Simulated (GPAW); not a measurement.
# TiO₂: what the fields show

```xyz
9
Lattice="0.6234 -2.9291 0.0000 0.0000 1.5309 -2.5738 20.3305 4.3272 2.5738" Properties=species:S:1:pos:R:3 pbc="T T T"
Ti    0.0000    0.0000    0.0000
Ti    7.1924    0.0000    0.0000
Ti   13.7615    2.9291    0.0000
O     1.1471    0.2442   -1.5970
O     7.7160    1.6423    0.9768
O    14.9086    1.6423    0.9769
O     6.0453    1.2867   -0.9769
O    12.6145    2.6849    1.5970
O    19.8068    2.6849    1.5970
```

Space group R-3m; a structure from a database of computed crystals, not necessarily the ambient phase; not relaxed (largest force 0.3 eV/Å); computed pressure about −4 GPa in this cell.

Computed with GPAW, Kohn-Sham DFT of a periodic cell, WC, PAW data sets made by gpaw-setup for the functional.

The density is the valence pseudo-density of a PAW calculation; it isn't the true density close to the nuclei.

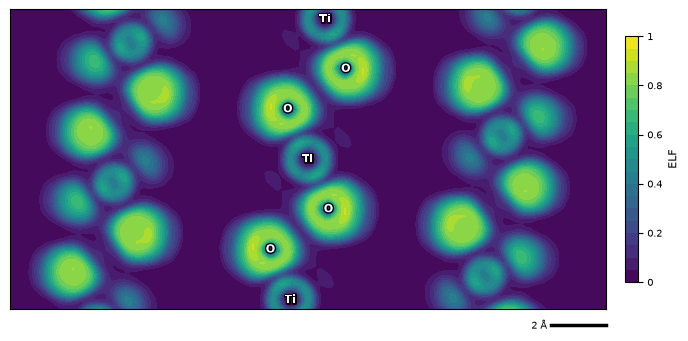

Figure 1. ELF on the (111) plane of the conventional cell.

Q: Interpret the plot.

A: The plane passes through Ti and O nuclei. Atoms just off the plane (Ti, 0.5 Å away and O, 0.4 Å away) can leave unmarked features too. Ti–O (1.98 Å): the ELF peaks at about 0.85 in the valence shell of O, 0.5 Å from its nucleus, and drops to about 0.25 between the two atoms (no localised pair shows between them). The features right at Ti lie inside the PAW spheres, where the map follows smoothed inner orbitals and isn't to be read closely.

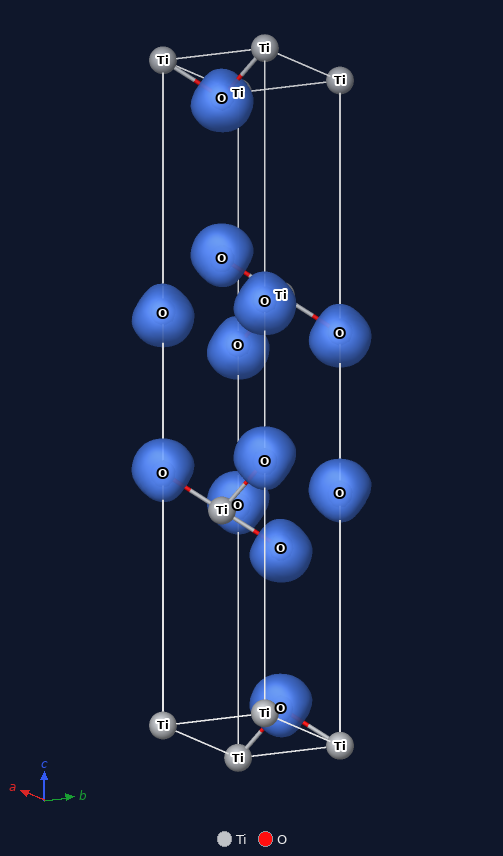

Figure 2. Isosurface of the ELF at 0.7 (blue), seen at an oblique angle. Core shells and regions of very low density are left out. Sticks mark near contacts.

Q: What do the ELF domains correspond to?

A: The surface consists of six regions wrapped around O (the valence shell of each), counted in one cell of 9 atoms. Any copies at cell faces, edges or corners count once.

Q: Metal or insulator at this level of theory?

A: It is gapped, with a Kohn–Sham gap of 2.7 eV on the k-point mesh (the band edges may lie off the mesh, which would make the gap smaller).

Timing: the GPAW run behind this (3 atoms in its input) took 2.1 min of wall time on one thread of Arm Neoverse V2. The host was shared with other jobs.
